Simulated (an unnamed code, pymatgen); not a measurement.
# The cell of FeB₄ by six functionals, against the measured one

FeB₄ in the orthorhombic space group Pnnm; a = 4.579 Å, b = 5.298 Å and c = 2.999 Å, as measured (doi:10.1103/physrevlett.111.157002). The cell and the atoms were relaxed at zero pressure with six functionals in the unnamed code.

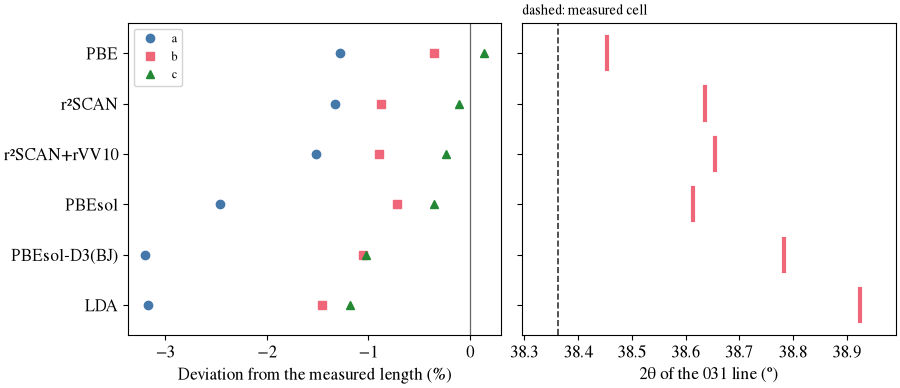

The volume deviates by −5.7 % with LDA, the smallest cell, to −1.5 % with PBE, the largest. LDA, PBEsol and PBE follow in their usual order: LDA binds most strongly, PBE least. The dispersion correction in PBEsol-D3(BJ) makes the cell's volume 1.7 % smaller than with PBEsol alone. Only with r²SCAN+rVV10 and r²SCAN does a magnetic moment remain. The spins were started parallel; another magnetic order, which wasn't tried, would change the cell. In a powder pattern that matters: with X-rays of 1 Å the (031) line stands at 38.36° for the measured cell and between 38.45° and 38.92° for the computed ones. The computed cells leave out thermal expansion and zero-point motion, which usually make a real cell slightly larger; the temperature of the measurement isn't recorded.

| functional | a (Å) | b (Å) | c (Å) | volume (%) |
| --- | --- | --- | --- | --- |
| measured | 4.579 | 5.298 | 2.999 |  |
| LDA | 4.433 | 5.221 | 2.964 | −5.7 |
| PBEsol-D3(BJ) | 4.432 | 5.243 | 2.969 | −5.2 |
| PBEsol | 4.466 | 5.260 | 2.989 | −3.5 |
| r²SCAN+rVV10 | 4.509 | 5.251 | 2.992 | −2.6 |
| r²SCAN | 4.518 | 5.252 | 2.996 | −2.3 |
| PBE | 4.520 | 5.279 | 3.003 | −1.5 |

Measured cost of the runs behind these results (FeB4), all on 8 threads of Arm Neoverse V2, shared host:

| program | run | level | atoms | k-mesh | cutoff | wall time |
| --- | --- | --- | --- | --- | --- | --- |
| pymatgen | X-ray powder pattern | – | – | – | – | 1.8 s |
| unnamed code | cell relaxation | PBEsol, spin-polarised | 10 | 7×6×11 | 420 eV | 53 s |
| unnamed code | cell relaxation | PBE, spin-polarised | 10 | 7×6×11 | 420 eV | 42 s |
| unnamed code | cell relaxation | LDA, spin-polarised | 10 | 7×6×11 | 420 eV | 45 s |
| unnamed code | cell relaxation | r2SCAN, spin-polarised | 10 | 7×6×11 | 500 eV | 1.8 min |
| unnamed code | cell relaxation | r2SCAN+rVV10, spin-polarised | 10 | 7×6×11 | 500 eV | 2 min |
| unnamed code | cell relaxation | PBEsol-D3(BJ), spin-polarised | 10 | 7×6×11 | 420 eV | 59 s |
